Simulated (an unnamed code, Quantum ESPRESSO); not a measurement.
## PrO (Fm-3m): zone-centre phonons

Which modes does PrO (Fm-3m) have at the zone centre?

Calculated with Quantum ESPRESSO 7.5; DFT PBEsol, scalar-relativistic, plane waves, PseudoDojo norm-conserving, 4f in core pseudopotentials.

### Step 1. Set-up

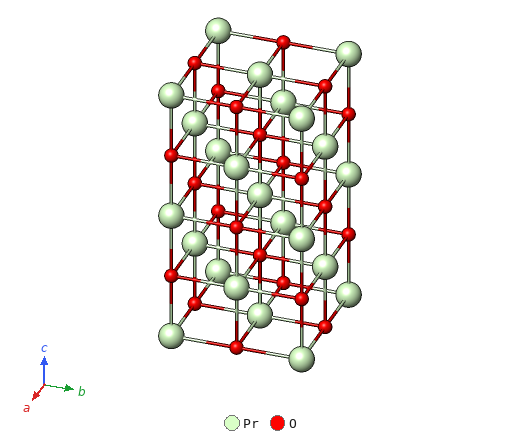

The cell as given, from a free direction (praseodymium light green, oxygen red). 1×1×2 cells are drawn. This picture shows the conventional cell, with its axes. Some periodic images of atoms are drawn too.

### Step 2. A probe with smearing

A cheap run with smearing and empty bands tells whether the crystal has a gap, which decides between fixed occupations and smearing later on.

File probe.in:

```
 &control
    calculation='scf',
    prefix='x',
    outdir='./tmp',
    pseudo_dir='./pseudo',
    tprnfor=.true.,
    tstress=.true.,
    verbosity='high',
 /
 &system
    ibrav=0,
    nat=2,
    ntyp=2,
    ecutwfc=72.0,
    input_dft='pbesol',
    occupations='smearing',
    smearing='gaussian',
    degauss=0.01,
 /
 &electrons
    conv_thr=1.0d-07,
    mixing_beta=0.7,
    electron_maxstep=100,
 /
ATOMIC_SPECIES
 Pr    140.9077  Pr.upf
 O      15.9990  O.upf
CELL_PARAMETERS angstrom
    -2.539366550    0.000000000    2.539366550
     0.000000000    2.539366550    2.539366550
    -2.539366550    2.539366550    0.000000000
ATOMIC_POSITIONS crystal
 Pr     0.000000000   0.000000000   0.000000000
 O      0.500000000   0.500000000   0.500000000
K_POINTS automatic
 6 6 6 0 0 0
```

Launch:

```
$ OMP_NUM_THREADS=1 mpirun -n 4 pw.x -nk 4 -in probe.in > probe.out
```

What it wrote:

```text
[banners, grids, parts of the stress and lines that vanish by symmetry left out]
Program PWSCF v.7.5
     IMPORTANT: XC functional enforced from input :
     Exchange-correlation= PBESOL
                           (   1   4  10   8   0   0   0)
[...]
kinetic-energy cutoff     =      72.0000  Ry
     charge density cutoff     =     288.0000  Ry
     scf convergence threshold =      1.0E-07
[...]
Exchange-correlation= PBESOL
                           (   1   4  10   8   0   0   0)
[...]
48 Sym. Ops., with inversion, found
[...]
(     0          1          0      )
                  (     0          0          1      )
[...]
(  0.0000000  1.0000000  0.0000000 )
                  ( -0.0000000 -0.0000000  1.0000000 )
[...]
(     1          0         -1      )
[...]
( -0.0000000 -1.0000000 -0.0000000 )
[...]
(     0          1         -1      )
                  (     0          1          0      )
[...]
( -1.0000000  0.0000000  0.0000000 )
                  (  0.0000000  1.0000000 -0.0000000 )
[...]
number of k points=    16  Gaussian smearing, width (Ry)=  0.0100
[...]
End of self-consistent calculation
[...]
the Fermi energy is    15.2344 ev
!    total energy              =    -106.77287891 Ry
[...]
convergence has been achieved in   7 iterations
[...]
atom    1 type  1   force =    -0.00000000   -0.00000000    0.00000000
     atom    2 type  2   force =     0.00000000    0.00000000    0.00000000
[...]
Total force =     0.000000     Total SCF correction =     0.000000
[...]
total   stress  (Ry/bohr**3)                   (kbar)     P=      -44.04
[...]
XML data file, charge density, pseudopotentials, collected wavefunctions

   JOB DONE.
```

Elapsed: 2.3 s, on 4 MPI ranks of Arm Neoverse V2, shared host.

This step gave:

- volume per atom: 16.37 Å³
- pressure: -4.404 GPa
- gap on the k-mesh: 0 eV

No gap opens on this mesh, so smearing is kept; the start stands at -4.4 GPa.

### Step 3. Relaxation

Frequencies change by per cents with a per cent of volume, so the structure is first brought to rest at this level of theory.

File relax.in:

```
 &control
    calculation='vc-relax',
    prefix='x',
    outdir='./tmp',
    pseudo_dir='./pseudo',
    tprnfor=.true.,
    tstress=.true.,
    forc_conv_thr=2.0d-05,
    etot_conv_thr=1.0d-07,
    nstep=40,
 /
 &system
    ibrav=0,
    nat=2,
    ntyp=2,
    ecutwfc=72.0,
    input_dft='pbesol',
    occupations='smearing',
    smearing='mv',
    degauss=0.02,
 /
 &electrons
    conv_thr=1.0d-11,
    mixing_beta=0.7,
    electron_maxstep=100,
 /
 &ions
 /
 &cell
    press_conv_thr=0.1,
 /
ATOMIC_SPECIES
 Pr    140.9077  Pr.upf
 O      15.9990  O.upf
CELL_PARAMETERS angstrom
    -2.539366550    0.000000000    2.539366550
     0.000000000    2.539366550    2.539366550
    -2.539366550    2.539366550    0.000000000
ATOMIC_POSITIONS crystal
 Pr     0.000000000   0.000000000   0.000000000
 O      0.500000000   0.500000000   0.500000000
K_POINTS automatic
 10 10 10 0 0 0
```

Launch:

```
$ OMP_NUM_THREADS=1 mpirun -n 4 pw.x -nk 4 -in relax.in > relax.out
```

What it wrote:

```text
[banners, grids, parts of the stress and lines that vanish by symmetry left out]
[banner, memory and clock lines left out]
Program PWSCF v.7.5

[...]
Exchange-correlation= PBESOL
                           (   1   4  10   8   0   0   0)
[...]
kinetic-energy cutoff     =      72.0000  Ry
     charge density cutoff     =     288.0000  Ry
     scf convergence threshold =      1.0E-11
[...]
energy convergence thresh.=      1.0E-07
     force convergence thresh. =      2.0E-05
     press convergence thresh. =      1.0E-01
     Exchange-correlation= PBESOL
                           (   1   4  10   8   0   0   0)
[...]
48 Sym. Ops., with inversion, found
[...]
number of k points=    47  Marzari-Vanderbilt smearing, width (Ry)=  0.0200
[...]
End of self-consistent calculation
[...]
the Fermi energy is    15.0561 ev
!    total energy              =    -106.76937549 Ry
[...]
convergence has been achieved in  12 iterations
[...]
atom    1 type  1   force =     0.00000000    0.00000000    0.00000000
     atom    2 type  2   force =     0.00000000    0.00000000    0.00000000
     Total force =     0.000000     Total SCF correction =     0.000000
[...]
total   stress  (Ry/bohr**3)                   (kbar)     P=      -43.73
[...]
number of bfgs steps    =   0
[...]
CELL_PARAMETERS (angstrom)
[...]
ATOMIC_POSITIONS (crystal)
Pr               0.0000000000        0.0000000000        0.0000000000
O                0.5000000000        0.5000000000        0.5000000000
[...]
New effective cutoffs (rho, wfc):  290.17   73.07
[...]
End of self-consistent calculation
[...]
the Fermi energy is    15.4155 ev
!    total energy              =    -106.77031766 Ry
[...]
convergence has been achieved in   7 iterations
[...]
atom    1 type  1   force =    -0.00000000    0.00000000   -0.00000000
     atom    2 type  2   force =     0.00000000   -0.00000000    0.00000000
     Total force =     0.000000     Total SCF correction =     0.000000
[...]
total   stress  (Ry/bohr**3)                   (kbar)     P=      -12.30
[...]
number of bfgs steps    =   1
[...]
CELL_PARAMETERS (angstrom)
[...]
ATOMIC_POSITIONS (crystal)
Pr              -0.0000000000       -0.0000000000        0.0000000000
O                0.5000000000        0.5000000000        0.5000000000
[...]
New effective cutoffs (rho, wfc):  291.85   73.49
[...]
End of self-consistent calculation
[...]
the Fermi energy is    15.5556 ev
!    total energy              =    -106.77039153 Ry
[...]
convergence has been achieved in   7 iterations
[...]
atom    1 type  1   force =     0.00000000    0.00000000    0.00000000
     atom    2 type  2   force =     0.00000000    0.00000000    0.00000000
     Total force =     0.000000     Total SCF correction =     0.000000
[...]
total   stress  (Ry/bohr**3)                   (kbar)     P=        0.69
[...]
number of bfgs steps    =   2
[...]
CELL_PARAMETERS (angstrom)
[...]
ATOMIC_POSITIONS (crystal)
[...]
New effective cutoffs (rho, wfc):  291.76   73.46
[...]
End of self-consistent calculation
[...]
the Fermi energy is    15.5482 ev
!    total energy              =    -106.77039175 Ry
[...]
convergence has been achieved in   5 iterations
[...]
atom    1 type  1   force =    -0.00000000   -0.00000000    0.00000000
     atom    2 type  2   force =     0.00000000    0.00000000    0.00000000
     Total force =     0.000000     Total SCF correction =     0.000000
[...]
total   stress  (Ry/bohr**3)                   (kbar)     P=       -0.01
[...]
number of bfgs steps    =   3
[...]
small trust_radius: resetting bfgs history
[...]
CELL_PARAMETERS (angstrom)
[...]
ATOMIC_POSITIONS (crystal)
[...]
New effective cutoffs (rho, wfc):  291.76   73.46
[...]
End of self-consistent calculation
[...]
the Fermi energy is    15.5482 ev
!    total energy              =    -106.77039176 Ry
[...]
convergence has been achieved in   3 iterations
[...]
atom    1 type  1   force =     0.00000000    0.00000000   -0.00000000
     atom    2 type  2   force =    -0.00000000   -0.00000000   -0.00000000
     Total force =     0.000000     Total SCF correction =     0.000000
[...]
total   stress  (Ry/bohr**3)                   (kbar)     P=       -0.00
[...]
bfgs converged in   5 scf cycles and   4 bfgs steps
[...]
End of BFGS Geometry Optimization
     Final enthalpy           =    -106.7703917550 Ry
     File ./tmp/x.bfgs deleted, as requested
[...]
CELL_PARAMETERS (angstrom)
[...]
ATOMIC_POSITIONS (crystal)
Pr               0.0000000000       -0.0000000000       -0.0000000000
O                0.5000000000        0.5000000000        0.5000000000
[...]
Final scf calculation at the relaxed structure.
[...]
kinetic-energy cutoff     =      72.0000  Ry
     charge density cutoff     =     288.0000  Ry
     scf convergence threshold =      1.0E-13
[...]
press convergence thresh. =      1.0E-01
     Exchange-correlation= PBESOL
                           (   1   4  10   8   0   0   0)
[...]
48 Sym. Ops., with inversion, found
[...]
number of k points=    47  Marzari-Vanderbilt smearing, width (Ry)=  0.0200
[...]
End of self-consistent calculation
[...]
the Fermi energy is    15.5483 ev
!    total energy              =    -106.77017554 Ry
[...]
convergence has been achieved in  12 iterations
[...]
atom    1 type  1   force =    -0.00000000   -0.00000000    0.00000000
     atom    2 type  2   force =     0.00000000    0.00000000   -0.00000000
     Total force =     0.000000     Total SCF correction =     0.000000
[...]
total   stress  (Ry/bohr**3)                   (kbar)     P=       -1.52
[...]
XML data file, charge density, pseudopotentials, collected wavefunctions
```

Elapsed: 28 s, on 4 MPI ranks.

The steps of the relaxation:

```csv
step,energy less that of the first step (eV),largest force (eV/Å),pressure (GPa),volume (Å³)
1,0.0000,0.0000,-4.37,32.75
2,-0.0128,0.0000,-1.23,32.02
3,-0.0138,0.0000,0.07,31.75
4,-0.0138,0.0000,0.00,31.76
5,-0.0138,0.0000,0.00,31.76
6,-0.0109,0.0000,-0.15,31.76
```

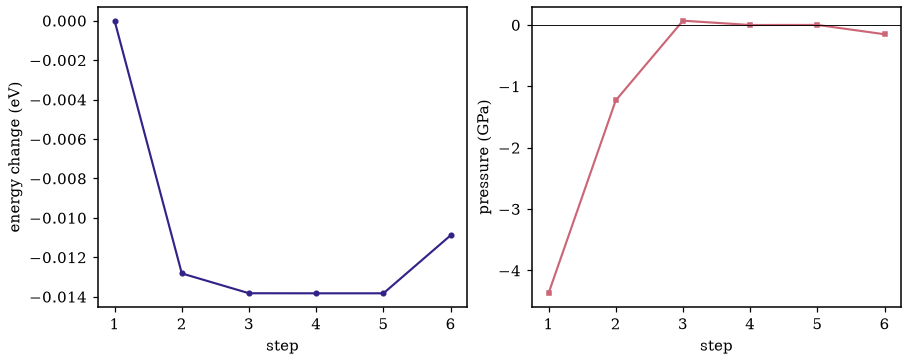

Energy and pressure along the relaxation.

| conventional cell, symmetrised | before | after | change |
| --- | --- | --- | --- |
| a (Å) | 5.079 | 5.027 | -1.0 % |
| b (Å) | 5.079 | 5.027 | -1.0 % |
| c (Å) | 5.079 | 5.027 | -1.0 % |
| volume (Å³/atom) | 16.37 | 15.88 | -3.0 % |

Final coordinates:

```cif
data_structure
_symmetry_space_group_name_H-M 'P 1'
_symmetry_Int_Tables_number 1
_cell_length_a 3.5548
_cell_length_b 3.5548
_cell_length_c 3.5548
_cell_angle_alpha 60.000
_cell_angle_beta 60.000
_cell_angle_gamma 60.000
_cell_volume 31.76
loop_
_atom_site_label
_atom_site_type_symbol
_atom_site_fract_x
_atom_site_fract_y
_atom_site_fract_z
_atom_site_occupancy
Pr1 Pr 0.00000 0.00000 0.00000 1
O2 O 0.50000 0.50000 0.50000 1
```

The last row of the table of steps is pw.x's closing run on a basis chosen anew for the final cell, so its energy can jump.

Read from the output:

```yaml
volume_per_atom: 15.88 Å³
pressure: -0.152 GPa
```

The volume changes by -3.0 % from the cell with which this run began.

### Step 4. Self-consistent run for the response

Perturbation theory inherits every error of the wavefunctions, so the threshold is set near the limit of the arithmetic. Smearing stays on, as the first look found no gap above 0.3 eV.

File scf.in:

```
 &control
    calculation='scf',
    prefix='x',
    outdir='./tmp',
    pseudo_dir='./pseudo',
    tprnfor=.true.,
    tstress=.true.,
 /
 &system
    ibrav=0,
    nat=2,
    ntyp=2,
    ecutwfc=72.0,
    input_dft='pbesol',
    occupations='smearing',
    smearing='mv',
    degauss=0.02,
 /
 &electrons
    conv_thr=1.0d-12,
    mixing_beta=0.7,
    electron_maxstep=100,
 /
ATOMIC_SPECIES
 Pr    140.9077  Pr.upf
 O      15.9990  O.upf
CELL_PARAMETERS angstrom
    -2.513638828    0.000000000    2.513638828
     0.000000000    2.513638828    2.513638828
    -2.513638828    2.513638828    0.000000000
ATOMIC_POSITIONS crystal
 Pr     0.000000000   0.000000000   0.000000000
 O      0.500000000   0.500000000   0.500000000
K_POINTS automatic
 12 12 12 0 0 0
```

Launch:

```
$ OMP_NUM_THREADS=1 mpirun -n 4 pw.x -nk 4 -in scf.in > scf.out
```

What it wrote:

```text
[banners, grids, parts of the stress and lines that vanish by symmetry left out]
[banner, memory and clock lines left out]
Program PWSCF v.7.5

[...]
Exchange-correlation= PBESOL
                           (   1   4  10   8   0   0   0)
[...]
kinetic-energy cutoff     =      72.0000  Ry
     charge density cutoff     =     288.0000  Ry
     scf convergence threshold =      1.0E-12
[...]
Exchange-correlation= PBESOL
                           (   1   4  10   8   0   0   0)
[...]
48 Sym. Ops., with inversion, found
[...]
number of k points=    72  Marzari-Vanderbilt smearing, width (Ry)=  0.0200
[...]
End of self-consistent calculation
[...]
the Fermi energy is    15.5321 ev
!    total energy              =    -106.77070409 Ry
[...]
convergence has been achieved in  12 iterations
[...]
atom    1 type  1   force =    -0.00000000    0.00000000   -0.00000000
     atom    2 type  2   force =     0.00000000    0.00000000   -0.00000000
     Total force =     0.000000     Total SCF correction =     0.000000
[...]
total   stress  (Ry/bohr**3)                   (kbar)     P=       -1.89
[...]
XML data file, charge density, pseudopotentials, collected wavefunctions
```

Run time: 9.6 s. Hardware: 4 MPI ranks.

Numbers from this step:

* pressure: -0.1890 GPa

The cell stands at -0.19 GPa, close enough for phonons.

### Step 5. Zone-centre response

At q = 0 one unit cell holds all displacements; symmetry groups them into irreducible representations that are solved one by one. With smeared occupations no response to a homogeneous field can be asked.

File ph.in:

```
phonons
 &inputph
    prefix='x',
    outdir='./tmp',
    fildyn='g.dyn',
    tr2_ph=1.0d-18,
    alpha_mix(1)=0.4,
    nmix_ph=8,
 /
0.000000000 0.000000000 0.000000000
```

Launch:

```
$ OMP_NUM_THREADS=1 mpirun -n 4 ph.x -nk 4 -in ph.in > ph.out
```

What it wrote:

```text
[banners, grids, parts of the stress and lines that vanish by symmetry left out]
[banner, memory and clock lines left out]
Program PHONON v.7.5

     ./tmp/x.save/

     IMPORTANT: XC functional enforced from input :
     Exchange-correlation= PBESOL
                           (   1   4  10   8   0   0   0)
     Any further DFT definition will be discarded
     Please, verify this is what you really want

     G-vector sticks info

     Check: negative core charge=   -0.000003
     Reading collected, re-writing distributed wavefunctions in ./tmp/

     Number and degeneracy of irreps per q-point
       N         xq(1)         xq(2)         xq(3)   N irreps
       1   0.000000000   0.000000000   0.000000000       2
        3   3

     Calculation of q =    0.0000000   0.0000000   0.0000000

     phonons

     bravais-lattice index     =            0
     lattice parameter (alat)  =       6.7176  a.u.
     unit-cell volume          =     214.3558 (a.u.)^3
     number of atoms/cell      =            2
     number of atomic types    =            2
     kinetic-energy cut-off    =      72.0000  Ry
     charge density cut-off    =     288.0000  Ry
     convergence threshold     =      1.0E-18
     beta                      =       0.4000
     number of iterations used =            8
     Exchange-correlation= PBESOL
                           (   1   4  10   8   0   0   0)

     celldm(1)=    6.71764  celldm(2)=    0.00000  celldm(3)=    0.00000
     celldm(4)=    0.00000  celldm(5)=    0.00000  celldm(6)=    0.00000

     crystal axes: (cart. coord. in units of alat)
               a(1) = ( -0.7071  0.0000  0.7071 )
               a(2) = (  0.0000  0.7071  0.7071 )
               a(3) = ( -0.7071  0.7071  0.0000 )

     reciprocal axes: (cart. coord. in units 2 pi/alat)
               b(1) = ( -0.7071 -0.7071  0.7071 )
               b(2) = (  0.7071  0.7071  0.7071 )
               b(3) = ( -0.7071  0.7071 -0.7071 )

     Atoms inside the unit cell:

     Cartesian axes

     site n.  atom      mass           positions (alat units)
        1  Pr    140.9077   tau(    1) = (    0.00000    0.00000    0.00000  )
        2  O      15.9990   tau(    2) = (   -0.70711    0.70711    0.70711  )

     Computing dynamical matrix for
                    q = (   0.0000000   0.0000000   0.0000000 )

     49 Sym.Ops. (with q -> -q+G )

     G cutoff =  329.2049  (  17573 G-vectors)     FFT grid: ( 40, 40, 40)

     number of k points=    72  Marzari-Vanderbilt smearing, width (Ry)=  0.0200
                       cart. coord. in units 2pi/alat
        k(    1) = (   0.0000000   0.0000000   0.0000000), wk =   0.0011574
        k(    2) = (  -0.0589256   0.0589256  -0.0589256), wk =   0.0092593
        k(    3) = (  -0.1178511   0.1178511  -0.1178511), wk =   0.0092593
        [... further k-points left out ...]

     PseudoPot. # 1 for Pr read from file:
     ./pseudo/Pr.upf
     Pseudo is Norm-conserving + core correction, Zval = 11.0
     Using radial grid of 1772 points,  7 beta functions with:
                l(1) =   0
                l(2) =   0
                l(3) =   1
                l(4) =   1
                l(5) =   2
                l(6) =   2
                l(7) =   3

     PseudoPot. # 2 for O  read from file:
     ./pseudo/O.upf
     Pseudo is Norm-conserving + core correction, Zval =  6.0
     Using radial grid of  936 points,  5 beta functions with:
                l(1) =   0
                l(2) =   0
                l(3) =   1
                l(4) =   1
                l(5) =   2

     Mode symmetry, O_h (m-3m)  point group:

     Atomic displacements:
     There are    2 irreducible representations

     Representation     1      3 modes -  To be done

     Representation     2      3 modes -  To be done

     Alpha used in Ewald sum =   2.8000

     Representation #   1 modes #   1   2   3

     Self-consistent Calculation
      thresh= 1.000E-02 alpha_mix =  0.400 |ddv_scf|^2 =  7.161E-07
      thresh= 8.462E-05 alpha_mix =  0.400 |ddv_scf|^2 =  8.828E-08
      thresh= 2.971E-05 alpha_mix =  0.400 |ddv_scf|^2 =  6.846E-10
      thresh= 2.617E-06 alpha_mix =  0.400 |ddv_scf|^2 =  3.385E-11
      thresh= 5.818E-07 alpha_mix =  0.400 |ddv_scf|^2 =  6.635E-13
      thresh= 8.145E-08 alpha_mix =  0.400 |ddv_scf|^2 =  8.652E-14
      thresh= 2.941E-08 alpha_mix =  0.400 |ddv_scf|^2 =  4.506E-16
      thresh= 2.123E-09 alpha_mix =  0.400 |ddv_scf|^2 =  1.402E-17
      thresh= 3.744E-10 alpha_mix =  0.400 |ddv_scf|^2 =  8.593E-19

     End of self-consistent calculation

     Convergence has been achieved

     Representation #   2 modes #   4   5   6

     Self-consistent Calculation
      thresh= 1.000E-02 alpha_mix =  0.400 |ddv_scf|^2 =  3.616E-07
      thresh= 6.014E-05 alpha_mix =  0.400 |ddv_scf|^2 =  3.717E-08
      thresh= 1.928E-05 alpha_mix =  0.400 |ddv_scf|^2 =  1.128E-09
      thresh= 3.358E-06 alpha_mix =  0.400 |ddv_scf|^2 =  1.608E-12
      thresh= 1.268E-07 alpha_mix =  0.400 |ddv_scf|^2 =  4.152E-13
      thresh= 6.443E-08 alpha_mix =  0.400 |ddv_scf|^2 =  2.652E-14
      thresh= 1.629E-08 alpha_mix =  0.400 |ddv_scf|^2 =  4.142E-16
      thresh= 2.035E-09 alpha_mix =  0.400 |ddv_scf|^2 =  5.506E-18
      thresh= 2.346E-10 alpha_mix =  0.400 |ddv_scf|^2 =  7.096E-19

     End of self-consistent calculation

     Convergence has been achieved

     Number of q in the star =    1
     List of q in the star:
          1   0.000000000   0.000000000   0.000000000

     Diagonalizing the dynamical matrix

     q = (    0.000000000   0.000000000   0.000000000 )

 **************************************************************************
     freq (    1) =      -0.523272 [THz] =     -17.454470 [cm-1]
     freq (    2) =      -0.523272 [THz] =     -17.454470 [cm-1]
     freq (    3) =      -0.523272 [THz] =     -17.454470 [cm-1]
     freq (    4) =      11.067103 [THz] =     369.158810 [cm-1]
     freq (    5) =      11.067103 [THz] =     369.158810 [cm-1]
     freq (    6) =      11.067103 [THz] =     369.158810 [cm-1]
 **************************************************************************

     Mode symmetry, O_h (m-3m)  point group:

     freq (   1-   3) =        -17.5  [cm-1]   --> T_1u G_15  G_4- I
     freq (   4-   6) =        369.2  [cm-1]   --> T_1u G_15  G_4- I
```

Elapsed: 1.9 min, on 4 MPI ranks.

Read from the output:

```
largest acoustic frequency at the zone centre before the sum rule : -17.45 cm⁻¹
highest optical zone-centre mode (no LO-TO term)                  : 369.2 cm⁻¹
lowest optical zone-centre mode                                   : 369.2 cm⁻¹
```

The acoustic modes at Γ come out as far as 17.4 cm⁻¹ from zero, where they should vanish, a sizeable error of basis and grid or of the response kernel of this functional.

(Continued in part 2 of 2.)

[Host names and launcher messages were left out of these logs when they were recorded.]

[Logs are printed without paths, hosts, clocks, repeated set-up lines and the standing remarks that a program may print on its own settings, such as how far it seeks lower states.]

[Hosts, paths, dates, database ids (printed as entryN), source tags and the programs' standing remarks are cut or masked in the printed files.]
